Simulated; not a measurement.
# CaHBr and its elements: formation energy from the elements from a Python script

Wanted for CaHBr and its elements: a formation energy from the elements.

Program: an electronic-structure code, driven from Python. Level of theory: DFT LDA, plane waves, PAW. These are calculated values, not measurements.

**1. Starting point**

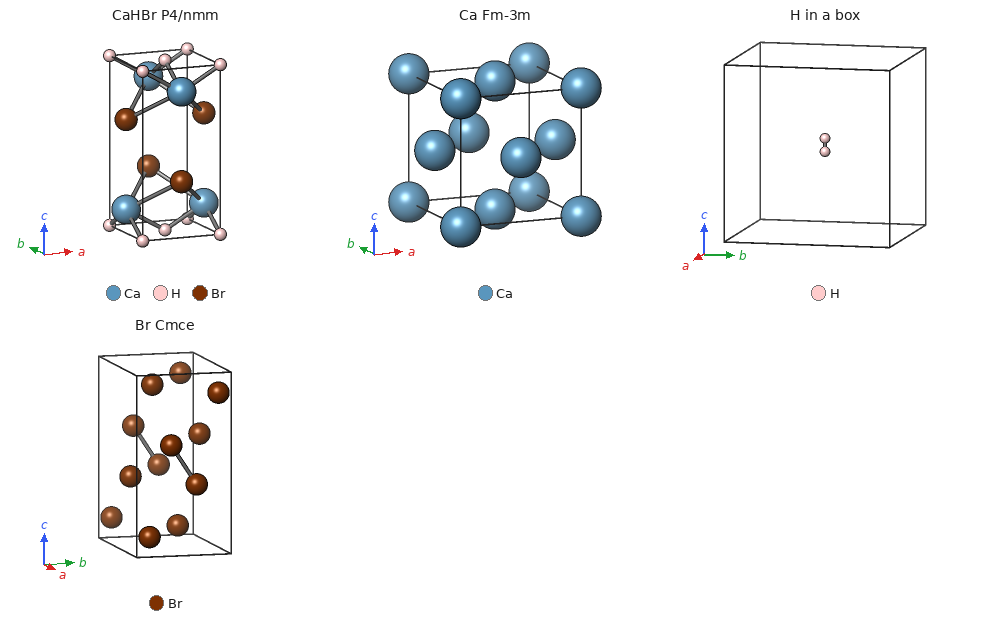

The starting structures, one conventional cell each, each at its own scale.

The script reads cahbr_cahbr.vasp:

```text
CaHBr
1.0
   3.85800000    0.00000000    0.00000000
   0.00000000    3.85800000    0.00000000
   0.00000000    0.00000000    7.91100000
Ca H Br
2 2 2
Direct
   0.00000000    0.50000000    0.14000000
   0.50000000    0.00000000    0.86000000
   0.00000000    0.00000000    0.00000000
   0.50000000    0.50000000    0.00000000
   0.00000000    0.50000000    0.67000000
   0.50000000    0.00000000    0.33000000
```

The script reads cahbr_ca.vasp:

```text
Ca
1.0
   0.00000000    2.79420000    2.79420000
   2.79420000    0.00000000    2.79420000
   2.79420000    2.79420000    0.00000000
Ca
1
Direct
   0.00000000    0.00000000    0.00000000
```

Input file cahbr_h2.xyz:

```xyz
2
Lattice="9.0 0.0 0.0 0.0 9.5 0.0 0.0 0.0 10.0" Properties=species:S:1:pos:R:3 pbc="T T T"
H     4.50000000    4.75000000    4.62500000
H     4.50000000    4.75000000    5.37500000
```

cahbr_br.cif, read by the script:

```cif
data_Br
_cell_length_a 4.087259
_cell_length_b 4.087259
_cell_length_c 8.702300
_cell_angle_alpha 90.00000
_cell_angle_beta 90.00000
_cell_angle_gamma 69.25537
_symmetry_space_group_name_H-M 'P 1'
_symmetry_Int_Tables_number 1
loop_
_symmetry_equiv_pos_as_xyz
'x, y, z'
loop_
_atom_site_label
_atom_site_type_symbol
_atom_site_fract_x
_atom_site_fract_y
_atom_site_fract_z
Br1 Br    0.865100    0.134900    0.109900
Br2 Br    0.634900    0.365100    0.609900
Br3 Br    0.134900    0.865100    0.890100
Br4 Br    0.365100    0.634900    0.390100
```

**2. Script**

The input, cahbr_formation.py:

```python
from collections import Counter

import dft
from ase.io import read
import numpy as np

GASES = {"H2"}


def solve(name, crystal):
    calc = crystal.calculation()
    calc = calc.functional("lda").basis(470)
    calc = calc.kpoints(spacing=0.27)
    calc = calc.occupations("fermi_dirac", width=0.05)
    calc = calc.stress()
    if name in GASES:
        return calc.kpoints(1, 1, 1).relax(force_tolerance=0.02).run(threads=1)
    calc = calc.relax(force_tolerance=0.02, cell=True)
    return calc.run(threads=1)


def counts(outcome):
    return Counter(site.symbol for site in outcome.lattice.sites)

def formation_energy(outcome, mu):
    n = counts(outcome)
    return (outcome.report["energy_sigma0_ev"] - sum(k * mu[element] for element, k in n.items())) / sum(n.values())


def volume_per_atom(outcome):
    return abs(np.linalg.det(outcome.lattice.cell_ang)) / len(outcome.lattice.sites)

phases = {}
atoms = read("cahbr_cahbr.vasp", format="vasp")
cahbr = dft.Crystal.from_ase(atoms)
phases["CaHBr"] = cahbr
atoms = read("cahbr_ca.vasp", format="vasp")
ca = dft.Crystal.from_ase(atoms)
phases["Ca"] = ca
h2 = dft.Crystal.from_extxyz("cahbr_h2.xyz")
phases["H2"] = h2
atoms = read("cahbr_br.cif")
br = dft.Crystal.from_ase(atoms)
phases["Br"] = br

done = {}
for name, crystal in phases.items():
    done[name] = solve(name, crystal)
    print(f"{name}: {done[name].report['energy_sigma0_ev']:.4f} eV, {len(done[name].lattice.sites)} atoms")

references = {"Ca": "Ca", "H": "H2", "Br": "Br"}
mu = {element: done[name].report["energy_sigma0_ev"] / len(done[name].lattice.sites) for element, name in references.items()}

target = done["CaHBr"]
heat = formation_energy(target, mu)
for element, value in mu.items():
    print(f"mu({element}) = {value:.4f} eV from {references[element]}, {volume_per_atom(done[references[element]]):.2f} A^3/atom")
print(f"formation energy of CaHBr: {heat:.4f} eV/atom = {96.4853 * heat:.1f} kJ/mol of atoms")
```

**3. The input behind the calls**

The package turns the script's settings into the engine's input (first run):

```yaml
crystal:
  lattice:
    - [3.858, 0.0, 0.0]
    - [0.0, 3.858, 0.0]
    - [0.0, 0.0, 7.911]
  atoms:
    - { symbol: Ca, position: [0.0, 0.5, 0.14] }
    - { symbol: Ca, position: [0.5, 0.0, 0.86] }
    - { symbol: H, position: [0.0, 0.0, 0.0] }
    - { symbol: H, position: [0.5, 0.5, 0.0] }
    - { symbol: Br, position: [0.0, 0.5, 0.67] }
    - { symbol: Br, position: [0.5, 0.0, 0.33] }
basis:
  ecutwfc: 470.0
kpoints:
  mp_grid:
    kspacing: 0.27
hamiltonian:
  xc: lda
scf:
  occupations:
    method: fermi_dirac
    width: 0.05
relax:
  f_tol: 0.02
  cell: {}
output:
  stress: true
```

**4. Running it**

On the command line:

```
$ python cahbr_formation.py
```

Standard output:

```text
CaHBr: -8972.6807 eV, 6 atoms
Ca: -1772.6065 eV, 1 atoms
DeckWarning: output.stress: scf.convergence.dr2_threshold = 1e-7 eV (the SCF's general default) is looser than the 2e-10 eV advised for a printed stress (1e-10 eV for each atom of the cell: 2). What an SCF threshold leaves in a stress goes as its square root, and in the free energy as the threshold itself, and one threshold admits the most on a small cell: of the crystals measured, under no hybrid functional and no lock of the moments, on runs that ended without the residual-converged pass, on stresses that held no estimate of that error, the worst erred by over 100 MPa in a component at 1e-7 eV an atom and by under 5 at 1e-10. Every solve of this run answers to [...]
H2: -30.9593 eV, 2 atoms
Br: -10775.3738 eV, 4 atoms
mu(Ca) = -1772.6065 eV from Ca, 37.99 A^3/atom
mu(H) = -15.4796 eV from H2, 427.50 A^3/atom
mu(Br) = -2693.8435 eV from Br, 27.52 A^3/atom
formation energy of CaHBr: -1.4703 eV/atom = -141.9 kJ/mol of atoms
```

(Warnings from the package without file and line, shortened.)

Run time: 50 s. Hardware: 1 thread of Intel Xeon 6975P-C (Granite Rapids), shared host; peak memory 0.61 GiB.

**5. What each run gave**

The 4 runs, in the order started:

| run | system | space group at the end | k spacing | k mesh | energy (eV/atom) | from the elements (meV/atom) | pressure (GPa) | SCF cycles in all | CPU time (s) |
| --- | --- | --- | --- | --- | --- | --- | --- | --- | --- |
| 1 | CaHBr (6 atoms) | P4/nmm | 0.27 | not set | -1495.4468 | -1470.3 | 0.00 | 50 | 20 |
| 2 | Ca (1 atom) | Fm-3m | 0.27 | not set | -1772.6065 | 0.0 | -0.03 | 23 | 2.2 |
| 3 | H (2 atoms) | Pmmm | not set | [1, 1, 1] | -15.4796 | 0.0 | 0.00 | 12 | 2 |
| 4 | Br (4 atoms) | Cmce | 0.27 | not set | -2693.8435 | 0.0 | -0.03 | 55 | 24 |

Energies are extrapolated to zero smearing width, as in the script. Totals carry meaning only in balanced differences at one level of theory.

**6. Path of the relaxation of run 3**

Relaxation path:

```
step  energy from step 1 (eV/cell)  largest force component (eV/Å)
   1                        0.0000                          0.5214
   2                       -0.0039                          0.0293
   3                       -0.0039                          0.0008
```

Step 1 is the start.

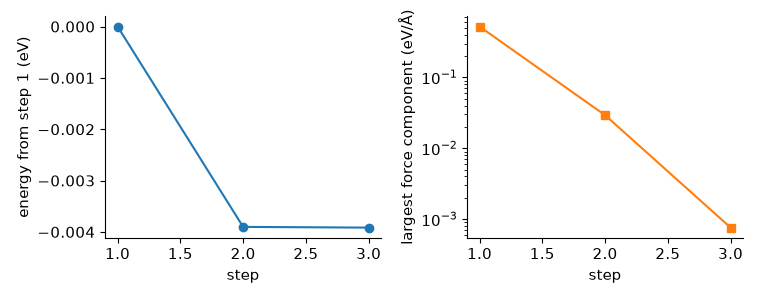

Energy and largest force along the relaxation.

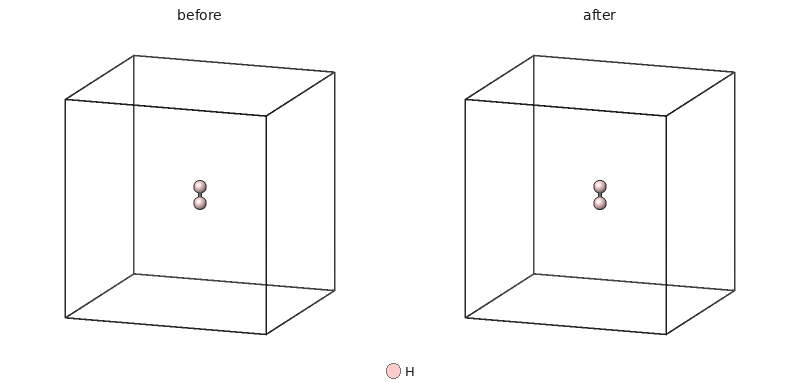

Before and after, at one scale. The change is too small to see at this scale.

**7. Path of the relaxation of run 4**

The steps of the relaxation:

```
step  energy from step 1 (eV/cell)  largest force component (eV/Å)  pressure (GPa)  volume (Å³)
   1                        0.0000                          0.6312           -1.23       135.95
   2                       -0.2715                          0.3473           -0.65       121.88
   3                       -0.3895                          0.1582            0.19       112.34
   4                       -0.3697                          0.2960           -1.33       111.88
   5                       -0.4263                          0.0455           -0.09       110.56
   6                       -0.4385                          0.0236           -0.06       109.69
   7                       -0.4400                          0.0081           -0.03       109.73
   8                       -0.4404                          0.0047           -0.01       110.07
   9                       -0.4384                          0.0047           -0.03       110.07
```

Step 1 is the start. Step 9 repeats the geometry before it on a plane-wave basis chosen anew for that cell, so its energy need not be comparable with the rows above. Step 4 was tried and not accepted.

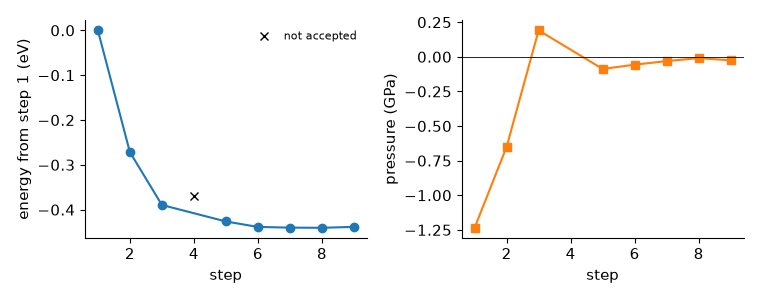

Energy and pressure along the relaxation.

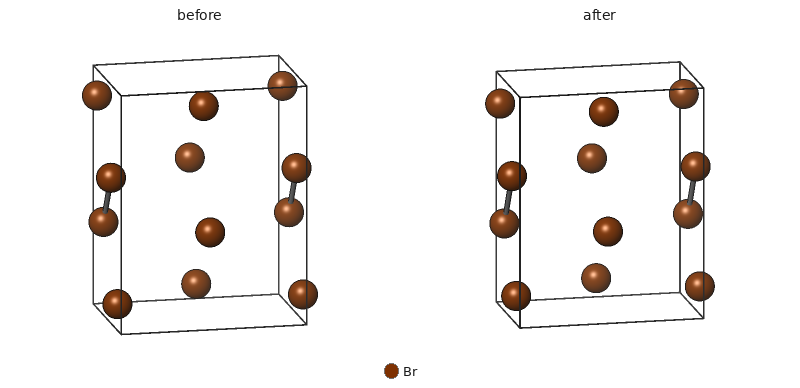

The structure before (left) and after (right) the relaxation, drawn at the same scale.

Lengths and angles in the start's conventional setting:

|  | before | after | change |
| --- | --- | --- | --- |
| a (Å) | 6.726 | 6.656 | -1.0 % |
| b (Å) | 4.645 | 3.933 | -15.3 % |
| c (Å) | 8.702 | 8.408 | -3.4 % |
| volume (Å³/atom) | 33.99 | 27.52 | -19.0 % |
| shortest distance (Å) | 2.287 | 2.399 | +4.9 % |
| space group (0.01 Å) | Cmce | Cmce | same |

Forces and stress were held to the start's 8 operations: a distortion of lower symmetry was not tested.

**8. Results**

| quantity | value |
| --- | --- |
| formation energy | -1.4703 eV/atom |
| runs compared | 4 |
| energy of CaHBr (run 1) from the elements | -1470 meV/atom |

**Reading.** The formation energy is negative: it is stable against its elements at zero temperature, which says nothing yet of competing compounds. The formation energy is -1.470 eV an atom (-141.9 kJ per mole of atoms), so CaHBr lies below the reference phases. Run 3: After 2 moves the largest shift is 0.008 Å. The start was already close to the minimum. In run 4, the volume shrank by 19.0 % over 6 moves, and the space group stayed Cmce. Notes:
- For the metals among these cells the mesh is coarse, so their volumes and pressures are rough.
- The compound is the structure given, not necessarily its lowest; energies are at zero temperature, with no correction for gases. A semilocal functional's error on such energies is often 0.05 to 0.1 eV an atom, and 0.1 to 0.3 eV against gases such as O2 or F2.
